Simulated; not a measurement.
# LaPb₃: phonon dispersion

LaPb₃, cubic, space group Pm3̄m (No. 221), with a = 4.881 Å. Frequencies computed with PBEsol by linear response on a 2 × 2 × 2 mesh of wavevectors (a plane-wave cutoff of 420 eV and 6 × 6 × 6 k-points), at the computed lattice constants. The density of states is smoothed a little.

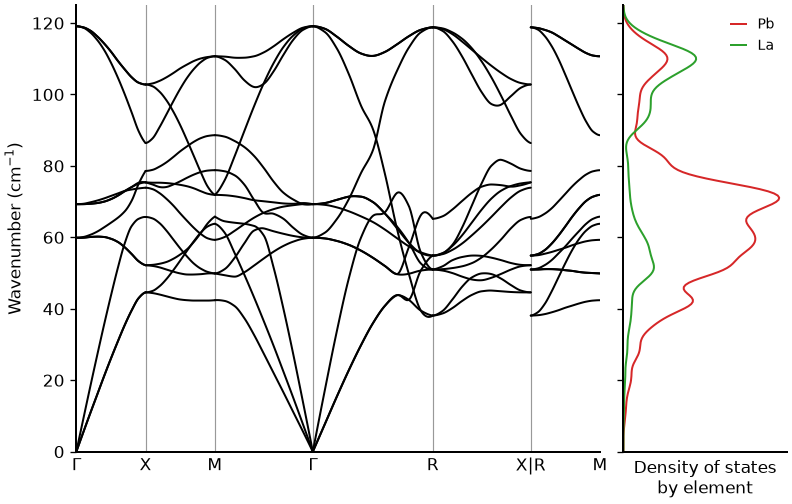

## Questions

1. Which of the acoustic branches coincide along a line from Γ?
2. What is the highest frequency on the path, in cm⁻¹ and in THz?
3. How many atoms does the primitive cell hold, judging by the number of branches?
4. What do the slopes of the acoustic branches at Γ tell?

## Answers

1. Along Γ–X, for example, the two lowest branches coincide: they are the transverse acoustic pair, which reaches 44.6 cm⁻¹ at X.
2. 119 cm⁻¹, which is 3.57 THz.
3. Four: there are 12 branches, three for each atom.
4. The slopes of the acoustic branches next to Γ give speeds of sound towards X of 1.6 km/s for the two transverse waves and 2.7 km/s for the longitudinal one.

Cost of the run (DFPT phonons and electron-phonon coupling, PBEsol, LaPb3, 4 atoms, k-mesh 6×6×6, cutoff 420 eV, q-mesh 2×2×2, dense mesh 8×8×8): 4.1 min of wall time on 8 threads of Arm Neoverse V1, shared host.
